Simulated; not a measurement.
## TaN (Fm-3m) under biaxial strain in the (111) plane

Aim: how do the optical modes of TaN (Fm-3m) shift and split under this strain?

Main program and level: unnamed code; DFT PBEsol, scalar-relativistic, plane waves, PAW; PAW set soft_1.

## 1. Set-up

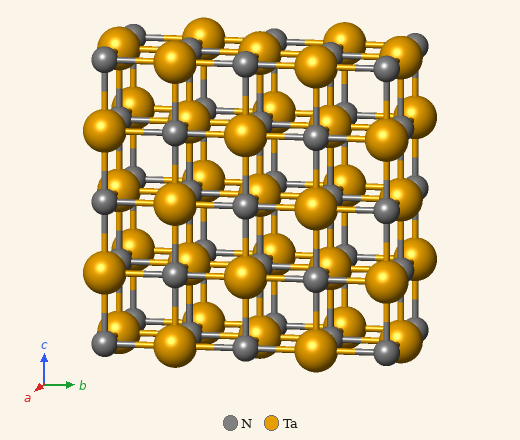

The starting structure, seen slightly off an axis (nitrogen grey, tantalum orange). 1×2×2 cells are drawn. This picture shows the conventional cell, with its axes. Some periodic images of atoms are drawn too.

As a file:

```cif
data_structure
_symmetry_space_group_name_H-M 'Fm-3m'
_symmetry_Int_Tables_number 225
_cell_length_a 4.3580
_cell_length_b 4.3580
_cell_length_c 4.3580
_cell_angle_alpha 90.000
_cell_angle_beta 90.000
_cell_angle_gamma 90.000
_cell_volume 82.77
loop_
_atom_site_label
_atom_site_type_symbol
_atom_site_symmetry_multiplicity
_atom_site_Wyckoff_symbol
_atom_site_fract_x
_atom_site_fract_y
_atom_site_fract_z
_atom_site_occupancy
N1 N 4 a 0.00000 0.00000 0.00000 1
Ta1 Ta 4 b 0.50000 0.00000 0.00000 1
```

## 2. Bringing the structure to rest

The cell and atoms are relaxed, since residual forces and stress would shift the frequencies.

Contents of input.yaml:

```yaml
crystal:
  lattice:
    - [0.0, 2.179, 2.179]
    - [2.179, 0.0, 2.179]
    - [2.179, 2.179, 0.0]
  atoms:
    - { symbol: "N", position: [0.0, 0.0, 0.0] }
    - { symbol: Ta, position: [0.5, 0.5, 0.5] }
kpoints:
  mp_grid: { grid: [16, 16, 16] }
hamiltonian:
  xc: pbesol
  pseudopotentials: { kind: paw, paw: { folder: soft_1 }, xc_functional: pbe }
scf:
  occupations: { method: gaussian, width: 0.1 }
output:
  forces: true
  stress: true
  eigenvalues: true
relax:
  adjacent_minimum: "off"
  f_tol: 0.005
  max_steps: 80
  cell: { stress_tol: 0.05 }
```

Started as:

```
$ dft run input.yaml --threads 4 --pin off --max-ram 10240MiB --backend cpu --events-out ev --progress --plain --runs-dir out
```

Numbers of over 12 decimals in the logs are rounded to 6 here.

The program printed:

```text
Engine: dft, x86_64-unknown-linux-gnu
Pseudopotentials: kind: paw
Pseudopotential: N, paw, valence charge 5, recommended cutoff 420 eV (normal), soft_1/N.paw
Pseudopotential: Ta, paw, valence charge 13, recommended cutoff 420 eV (normal), soft_1/Ta.paw
Functional definition: PBEsol
  exchange = pbesol_x
  correlation = pbesol_c
Crystal: 2 atoms, lattice volume = 20.692 Å³
Basis set: ecut = 420 eV, 411 PW (Γ), exchange–correlation on 48×48×48 points (8 copies of the dense FFT grid, shifted against one another)
Bands: 13, of which v1, the nominal top of the filled ones, is band 9 counted from 1 (8 counted from 0)
Symmetry: 48 space group operations
Space group: Fm-3m (ITA 225), of the structure as read, at distance tolerance 2.7e-5 Å
k-points: 145 of 4096
Non-local potential: N, projectors of the file, l = 0: 2, l = 1: 2, l = 2: 1
Non-local potential: Ta, projectors of the file, l = 0: 3, l = 1: 2, l = 2: 2, l = 3: 1
PAW form: soft (Blöchl's): semilocal exchange-correlation on the pseudo side does not see the compensation charge
PAW frozen core: N, regenerated for the run's functional, and the local potential with it (the file was generated under x = pbe(κ = 0.804, μ = 0.219515), c = pbe(β = 0.066725))
PAW frozen core: Ta, regenerated for the run's functional, and the local potential with it (the file was generated under x = pbe(κ = 0.804, μ = 0.219515), c = pbe(β = 0.066725))
PAW one-centre angular grid: N, 110 points (default); XC on 64 Gauss nodes
PAW one-centre angular grid: Ta, 590 points (default); XC on 64 Gauss nodes
Initial density: superposition of atomic densities (chi_scale 0.1, normalization cell, long waves kept (reshape's long-wave potential 0.00 eV rms))
Initial wavefunctions: pseudopotential atomic-orbital guess
Functional: x = pbesol(κ = 0.804, μ = 0.123457), c = pbesol(β = 0.046)
SCF iter   1: F=—  HF=-10188.073481 eV  |F-HF|=—  |Δ(HF+E_count)|=         —  Δρ=4.94e-2  dr2=5.00e-1  ethr=3.10e-3  ⟨swp⟩=5.1  Hψ=19793  notcnv=0
automatic band count: the SCF goes on with 17 bands, as 13 were too few: the levels above may hold too much charge
preconditioner: auto → none  [metal: Δε(μ)=0.012 eV  Ē_g=16.147 eV  σ=0.100 eV  W_gap=0.07  n_scr=8 (ndim 8)  ℏωp=25.8 eV  f_vac=0.000  D(μ)=1.01/eV (n_scr^D=14)  sad-step TF]
SCF iter   2: F=—  HF=-10188.044158 eV  |F-HF|=—  |Δ(HF+E_count)|=   2.93e-2  Δρ=3.53e-2  dr2=2.91e-1  ethr=2.78e-3  ⟨swp⟩=1.0  Hψ=3625  notcnv=0  defer=4
SCF iter   3: F=—  HF=-10187.978346 eV  |F-HF|=—  |Δ(HF+E_count)|=   6.58e-2  Δρ=3.03e-3  dr2=4.07e-4  ethr=1.61e-3  ⟨swp⟩=2.4  Hψ=3333  notcnv=0  defer=26
SCF iter   4: F=—  HF=-10187.978732 eV  |F-HF|=—  |Δ(HF+E_count)|=   3.86e-4  Δρ=5.72e-4  dr2=8.14e-5  ethr=2.26e-6  ⟨swp⟩=2.6  Hψ=4430  notcnv=0  defer=267
SCF iter   5: F=—  HF=-10187.978716 eV  |F-HF|=—  |Δ(HF+E_count)|=   1.61e-5  Δρ=4.25e-5  dr2=2.37e-7  ethr=4.52e-7  ⟨swp⟩=2.1  Hψ=2616  notcnv=0  defer=286
SCF iter   6: F=-10187.978716 eV  HF=-10187.978716 eV  |F-HF|=3.64e-9  |Δ(HF+E_count)|=   8.19e-8  Δρ=5.57e-6  dr2=4.76e-9  ethr=5.56e-10  ⟨swp⟩=8.2  Hψ=11317  notcnv=0
SCF 1 converged in 6 iterations: F = -10187.978716 eV  dr2 = 4.76e-9
  greatest PAW one-centre occupation: 0.999 electrons in one spin orbital (limit 2), on the Ta atom at site 1 (counted from 0), in its partial waves of l = 0
relax step   1: F+E_penalty+E_count = -10187.97871593 eV  Δ(F+E_penalty+E_count) = +0.000e0 eV  max|allowed force component| = 1.722e-29 eV/Å  Δτ_max = 0.0000 Å  P = +4.236 GPa  Ω = 20.692 Å³  (6 SCF iters, dr2 threshold 1.00e-7 eV, accepted)
Crystal: 2 atoms, lattice volume = 21.021 Å³
Bands: 17, of which v1, the nominal top of the filled ones, is band 9 counted from 1 (8 counted from 0)
Initial density: handed on by an earlier stage of this run
Initial wavefunctions: those handed on with the density
iter 1 solved again at ethr=8.97e-6 eV; its pass at ethr=3.10e-3 eV (dr2=1.61e-3 eV) is discarded
SCF iter   1: F=—  HF=-10187.981182 eV  |F-HF|=—  |Δ(HF+E_count)|=         —  Δρ=2.69e-3  dr2=1.54e-3  ethr=8.97e-6  ⟨swp⟩=1.0  Hψ=12263  notcnv=0
preconditioner: auto → none  [metal: Δε(μ)=0.013 eV  Ē_g=15.670 eV  σ=0.100 eV  W_gap=0.07  n_scr=8 (ndim 8)  ℏωp=25.6 eV  f_vac=0.000  D(μ)=1.13/eV (n_scr^D=14)]
SCF iter   2: F=—  HF=-10187.980849 eV  |F-HF|=—  |Δ(HF+E_count)|=   3.33e-4  Δρ=1.07e-3  dr2=2.79e-4  ethr=8.55e-6  ⟨swp⟩=1.0  Hψ=2465  notcnv=0
SCF iter   3: F=—  HF=-10187.980777 eV  |F-HF|=—  |Δ(HF+E_count)|=   7.15e-5  Δρ=1.23e-4  dr2=2.58e-6  ethr=1.55e-6  ⟨swp⟩=1.2  Hψ=2542  notcnv=0
SCF iter   4: F=—  HF=-10187.980776 eV  |F-HF|=—  |Δ(HF+E_count)|=   1.11e-6  Δρ=1.64e-5  dr2=4.74e-8  ethr=1.43e-8  ⟨swp⟩=1.1  Hψ=2510  notcnv=0
iter 5 did not close the SCF: its close was put off for the readings that it lacked (scf_convergence_deferred on its scf_iter line)
SCF iter   5: F=-10187.980776 eV  HF=-10187.980776 eV  |F-HF|=2.24e-10  |Δ(HF+E_count)|=   3.85e-9  Δρ=1.85e-6  dr2=4.60e-10  ethr=2.63e-10  ⟨swp⟩=2.3  Hψ=3018  notcnv=0
SCF iter   6: F=-10187.980776 eV  HF=-10187.980776 eV  |F-HF|=3.64e-12  |Δ(HF+E_count)|=  1.09e-11  Δρ=2.40e-7  dr2=8.72e-12  ethr=2.56e-12  ⟨swp⟩=1.2  Hψ=6295  notcnv=0
SCF 2 converged in 6 iterations: F = -10187.980776 eV  dr2 = 8.72e-12
relax step   2: F+E_penalty+E_count = -10187.98077632 eV  Δ(F+E_penalty+E_count) = -2.060e-3 eV  max|allowed force component| = 1.334e-29 eV/Å  Δτ_max = 0.0000 Å  P = -1.541 GPa  Ω = 21.021 Å³  energy of the carried Pulay correction = -6.216e-4 eV  (6 SCF iters, dr2 threshold 2.00e-7 eV, accepted)
Crystal: 2 atoms, lattice volume = 20.932 Å³
iter 1 solved again at ethr=6.14e-7 eV; its pass at ethr=3.10e-3 eV (dr2=1.11e-4 eV) is discarded
SCF iter   1: F=—  HF=-10187.981409 eV  |F-HF|=—  |Δ(HF+E_count)|=         —  Δρ=7.09e-4  dr2=1.06e-4  ethr=6.14e-7  ⟨swp⟩=1.0  Hψ=11429  notcnv=0
preconditioner: auto → none  [metal: Δε(μ)=0.016 eV  Ē_g=15.739 eV  σ=0.100 eV  W_gap=0.09  n_scr=8 (ndim 8)  ℏωp=25.7 eV  f_vac=0.000  D(μ)=1.13/eV (n_scr^D=14)]
SCF iter   2: F=—  HF=-10187.981384 eV  |F-HF|=—  |Δ(HF+E_count)|=   2.46e-5  Δρ=2.80e-4  dr2=1.91e-5  ethr=5.90e-7  ⟨swp⟩=1.0  Hψ=2465  notcnv=0
iter 3 did not close the SCF: its close was put off for the readings that it lacked (scf_convergence_deferred on its scf_iter line)
SCF iter   3: F=-10187.981379 eV  HF=-10187.981379 eV  |F-HF|=1.08e-7  |Δ(HF+E_count)|=   4.88e-6  Δρ=3.24e-5  dr2=1.79e-7  ethr=1.06e-7  ⟨swp⟩=1.2  Hψ=2544  notcnv=0
iter 4 did not close the SCF: its close was put off for the readings that it lacked (scf_convergence_deferred on its scf_iter line)
SCF iter   4: F=-10187.981379 eV  HF=-10187.981379 eV  |F-HF|=1.89e-9  |Δ(HF+E_count)|=   4.61e-8  Δρ=4.29e-6  dr2=3.19e-9  ethr=9.97e-10  ⟨swp⟩=1.1  Hψ=2506  notcnv=0
iter 5 did not close the SCF: its close was put off for the readings that it lacked (scf_convergence_deferred on its scf_iter line)
SCF iter   5: F=-10187.981379 eV  HF=-10187.981379 eV  |F-HF|=1.27e-11  |Δ(HF+E_count)|=  2.66e-10  Δρ=4.93e-7  dr2=3.24e-11  ethr=1.77e-11  ⟨swp⟩=2.3  Hψ=3059  notcnv=0
SCF iter   6: F=-10187.981379 eV  HF=-10187.981379 eV  |F-HF|=1.82e-12  |Δ(HF+E_count)|=  3.64e-12  Δρ=6.47e-8  dr2=6.25e-13  ethr=1.00e-12  ⟨swp⟩=1.0  Hψ=5510  notcnv=0
SCF 3 converged in 6 iterations: F = -10187.981379 eV  dr2 = 6.25e-13
relax step   3: F+E_penalty+E_count = -10187.98137930 eV  Δ(F+E_penalty+E_count) = -6.030e-4 eV  max|allowed force component| = 1.164e-29 eV/Å  Δτ_max = 0.0000 Å  P = -0.030 GPa  Ω = 20.932 Å³  energy of the carried Pulay correction = -4.549e-4 eV  (6 SCF iters, dr2 threshold 2.00e-7 eV, accepted)
Initial wavefunctions: pseudopotential atomic-orbital guess (no wavefunctions were taken with the density)
iter 1 solved again at ethr=2.37e-8 eV; its pass at ethr=3.10e-3 eV (dr2=4.26e-6 eV) is discarded
SCF iter   1: F=—  HF=-10187.981854 eV  |F-HF|=—  |Δ(HF+E_count)|=         —  Δρ=5.33e-5  dr2=8.75e-8  ethr=2.37e-8  ⟨swp⟩=3.0  Hψ=17260  notcnv=0
preconditioner: auto → none  [metal: Δε(μ)=0.015 eV  Ē_g=15.736 eV  σ=0.100 eV  W_gap=0.09  n_scr=8 (ndim 8)  ℏωp=25.7 eV  f_vac=0.000  D(μ)=1.12/eV (n_scr^D=14)]
SCF iter   2: F=—  HF=-10187.981853 eV  |F-HF|=—  |Δ(HF+E_count)|=   6.30e-7  Δρ=2.54e-5  dr2=1.60e-8  ethr=4.86e-10  ⟨swp⟩=2.1  Hψ=3234  notcnv=0
SCF iter   3: F=—  HF=-10187.981853 eV  |F-HF|=—  |Δ(HF+E_count)|=   2.00e-8  Δρ=2.21e-6  dr2=1.87e-10  ethr=8.91e-11  ⟨swp⟩=2.0  Hψ=3065  notcnv=0
iter 4 did not close the SCF: its close was put off for the readings that it lacked (scf_convergence_deferred on its scf_iter line)
SCF iter   4: F=-10187.981853 eV  HF=-10187.981853 eV  |F-HF|=0.00e0  |Δ(HF+E_count)|=  2.18e-10  Δρ=8.86e-8  dr2=1.03e-12  ethr=1.04e-12  ⟨swp⟩=2.1  Hψ=3758  notcnv=0
iter 5 did not close the SCF: its close was put off for the readings that it lacked (scf_convergence_deferred on its scf_iter line)
SCF iter   5: F=-10187.981853 eV  HF=-10187.981853 eV  |F-HF|=7.28e-12  |Δ(HF+E_count)|=  9.09e-12  Δρ=2.19e-8  dr2=4.33e-14  ethr=1.00e-12  ⟨swp⟩=1.0  Hψ=2465  notcnv=0
iter 6 did not close the SCF: its close was put off for the readings that it lacked (scf_convergence_deferred on its scf_iter line)
SCF iter   6: F=-10187.981853 eV  HF=-10187.981853 eV  |F-HF|=1.82e-12  |Δ(HF+E_count)|=  7.28e-12  Δρ=1.88e-9  dr2=6.16e-16  ethr=1.00e-12  ⟨swp⟩=1.0  Hψ=2465  notcnv=0
iter 7 did not close the SCF: its close was put off for the readings that it lacked (scf_convergence_deferred on its scf_iter line)
SCF iter   7: F=-10187.981853 eV  HF=-10187.981853 eV  |F-HF|=1.82e-12  |Δ(HF+E_count)|=    0.00e0  Δρ=2.62e-10  dr2=5.45e-18  ethr=1.00e-12  ⟨swp⟩=1.0  Hψ=2465  notcnv=0
SCF iter   8: F=-10187.981853 eV  HF=-10187.981853 eV  |F-HF|=1.82e-12  |Δ(HF+E_count)|=  3.64e-12  Δρ=5.46e-11  dr2=6.42e-19  ethr=1.00e-12  ⟨swp⟩=1.0  Hψ=5517  notcnv=0
SCF 4 converged in 8 iterations: F = -10187.981853 eV  dr2 = 6.42e-19
relax step   4: F+E_penalty+E_count = -10187.98185303 eV  Δ(F+E_penalty+E_count) = -4.737e-4 eV  max|allowed force component| = 7.593e-30 eV/Å  Δτ_max = 0.0000 Å  P = +0.008 GPa  Ω = 20.932 Å³  stress off target by 8.24e-3 GPa  SCF on the basis re-selected at this cell (its energy is not comparable with the rows above)  (8 SCF iters)
basis re-selected at this cell: Δ(F+E_penalty+E_count) = -4.737e-4 eV, ΔP = +0.038 GPa vs the last step (what re-selecting the basis moved, of the pressure what is left beyond the Pulay correction that the steps carried, after the strain that the cell walked since its last selection, with what the two solves' SCF thresholds leave and, on support functions, any second-order correction that the steps lacked; it is no m [...]
SCF converged after 8 iterations
Free energy (F): -10187.981853 eV
Harris-Foulkes:  -10187.981853 eV  (|F-HF|=1.82e-12)
Internal energy: -10187.976229 eV  (E = F + TS)
E sigma→0 (E₀):  -10187.979041 eV
Entropy (-TS):   -0.005624 eV (-2.812 meV/atom)
Fermi energy:    21.773636 eV
--- Per-component energies (eV) ---
  E_band       = -42.609839
  E_kinetic    = 525.707574
  E_local      = -559.869511  (includes V_loc(G=0)·N_el)
  E_nonlocal   = 26.490578
  E_hartree    = 200.550699
  E_xc         = -379.388000
  E_vxc        = -310.726173  (∫ρ·V_xc dr)
  E_paw        = -8304.726671  (= ΣΔE_a)
  E_vpaw       = -125.314594  (= ΣTr[D̂ρ^β])
  E_aug_tail   = 0.000890  (compensation charges beyond the density's cutoff)
  E_ewald      = -1696.983598
  E_core_change = 0.241812  (= ΣΔE_core)
  E_smearing   = -0.005624  (= −TS)
  E_closure    = 0.000000  (closes the sum)
  Σ components = -10187.981853   (vs F -10187.981853, Δ=0.00e0)
--- Forces (eV/Å), atoms counted from 1 ---
  atom   1  N     -0.00000000     0.00000000    -0.00000000
  atom   2  Ta     0.00000000     0.00000000    -0.00000000
  max |Σ_I F_I| component: 1.43e-29 eV/Å
--- Stress (GPa, compression-positive) ---
        0.008238      -0.000000      -0.000000
       -0.000000       0.008238      -0.000000
       -0.000000      -0.000000       0.008238
  P = ⅓ Tr σ = 0.0082 GPa (0.082 kbar)
--- Band table (eV; the first three rows and the last of 145) ---
  k-point 0: bands = [... 5 lower, 17.9266, 17.9266, 17.9266, 19.6248, 19.6248, 19.6248, 21.8338, 21.8338, ... 4 higher]
  k-point 1: bands = [... 5 lower, 17.4075, 17.5759, 17.5759, 19.7867, 19.7867, 19.8588, 22.2368, 22.2368, ... 4 higher]
  k-point 2: bands = [... 5 lower, 16.3580, 16.8532, 16.8532, 20.1626, 20.1626, 20.2033, 23.2145, 23.2145, ... 4 higher]
  k-point 144: bands = [... 5 lower, 14.2218, 14.9458, 14.9458, 21.5924, 21.5924, 25.4774, 26.0133, 26.4137, ... 4 higher]
--- Relaxed structure (3 steps of the walk, 3 accepted, 1 SCFs on fresh bases) ---
  F+E_penalty+E_count = -10187.98185303 eV   max|allowed force component| = 7.593e-30 eV/Å   (the final SCF, on the basis selected at the relaxed cell)
  cell:  # Å, volume = 20.9320 Å³
    - [0, 2.187394, 2.187394]
    - [2.187394, 0, 2.187394]
    - [2.187394, 2.187394, 0]
  atoms:
    - { symbol: N, position: [0, 0, 0] }
    - { symbol: Ta, position: [0.5, 0.5, 0.5] }
```

Wall time 2.6 s (4 threads of Intel Xeon Platinum 8488C (Sapphire Rapids), shared host); peak memory 0.54 GiB; 8.9 s of CPU time.

The steps of the relaxation:

| step | energy less that of the first step (eV) | largest force component (eV/Å) | pressure (GPa) | volume (Å³) |
| --- | --- | --- | --- | --- |
| 1 | 0.0000 | 0.0000 | 4.24 | 20.69 |
| 2 | -0.0021 | 0.0000 | -1.54 | 21.02 |
| 3 | -0.0027 | 0.0000 | -0.03 | 20.93 |
| 4* | -0.0031 | 0.0000 | 0.01 | 20.93 |

Relaxation steps marked * repeat the geometry before them on a plane-wave basis chosen anew for their cell, so energy and pressure can jump there.

Forces are held to the 48 operations that the run works with; a distortion that breaks them can't arise in this run.

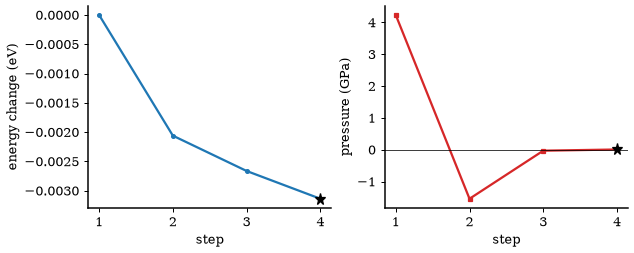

Energy and pressure along the relaxation. Stars mark steps on a basis chosen anew.

| conventional cell, symmetrised | before | after | change |
| --- | --- | --- | --- |
| a (Å) | 4.358 | 4.375 | +0.4 % |
| b (Å) | 4.358 | 4.375 | +0.4 % |
| c (Å) | 4.358 | 4.375 | +0.4 % |
| volume (Å³/atom) | 10.35 | 10.47 | +1.2 % |

The relaxed structure:

```xyz
2
Lattice="0.0000 2.1874 2.1874 2.1874 0.0000 2.1874 2.1874 2.1874 0.0000" Properties=species:S:1:pos:R:3 pbc="T T T"
N     0.0000    0.0000    0.0000
Ta    2.1874    2.1874    2.1874
```

This step gave:

* pressure: 0.008238 GPa
* volume per atom: 10.47 Å³
* gap on the k-mesh: 0 eV

In this step the volume went from 10.35 to 10.47 Å³/atom.

## 3. Tight relaxation

Phonons need small forces and stress, so the relaxation is finished with tight tolerances on 16×16×16 k points.

input.yaml, the sections that differ from step 2:

```yaml
crystal:
  lattice:
    - [0.0, 2.1873937245, 2.1873937245]
    - [2.1873937245, 0.0, 2.1873937245]
    - [2.1873937245, 2.1873937245, 0.0]
  atoms:
    - { symbol: "N", position: [0.0, 0.0, 0.0] }
    - { symbol: Ta, position: [0.5, 0.5, 0.5] }
scf:
  occupations: { method: methfessel_paxton, width: 0.2 }
relax:
  adjacent_minimum: "off"
  f_tol: 0.001
  max_steps: 60
  cell: { stress_tol: 0.01 }
# kpoints, hamiltonian, output: as in step 2
```

The program printed:

```text
[...]
Crystal: 2 atoms, lattice volume = 20.932 Å³
Basis set: ecut = 420 eV, 411 PW (Γ), exchange–correlation on 48×48×48 points (8 copies of the dense FFT grid, shifted against one another)
Bands: 13, of which v1, the nominal top of the filled ones, is band 9 counted from 1 (8 counted from 0)
Symmetry: 48 space group operations
[...]
k-points: 145 of 4096
[...]
k-point 144: bands = [... 5 lower, 14.2220, 14.9459, 14.9459, 21.5923, 21.5923, 25.4771, 26.0131, 26.4135, ... 4 higher]
--- Relaxed structure (1 steps of the walk, 1 accepted, 1 SCFs on fresh bases) ---
[...]
cell:  # Å, volume = 20.9320 Å³
    - [0.0, 2.1873937245, 2.1873937245]
    - [2.1873937245, 0.0, 2.1873937245]
    - [2.1873937245, 2.1873937245, 0.0]
  atoms:
    - { symbol: N, position: [0.0, 0.0, 0.0] }
    - { symbol: Ta, position: [0.5, 0.5, 0.5] }
[key lines of the parts left out:]
SCF converged after 4 iterations
Free energy (F): -10187.980118 eV
Fermi energy:    21.773464 eV
P = ⅓ Tr σ = -0.0029 GPa (-0.029 kbar)
```

Wall time 1.5 s (4 threads); peak memory 0.5 GiB.

Little changed from the start: no atom moved by 0.005 Å and no cell edge by 0.1 %.

Numbers from this step:

```yaml
pressure: -0.002937 GPa
```

The forces vanish by symmetry and the pressure is -0.003 GPa, within the tolerances set. The cell now holds 10.47 Å³/atom.

(Part 1 of 2 ends here.)

[Logs are printed without paths, hosts, clocks, repeated set-up lines and the standing remarks that a program may print on its own settings, such as how far it seeks lower states.]

[Hosts, paths, dates, database ids (printed as entryN), source tags and the programs' standing remarks are cut or masked in the printed files.]
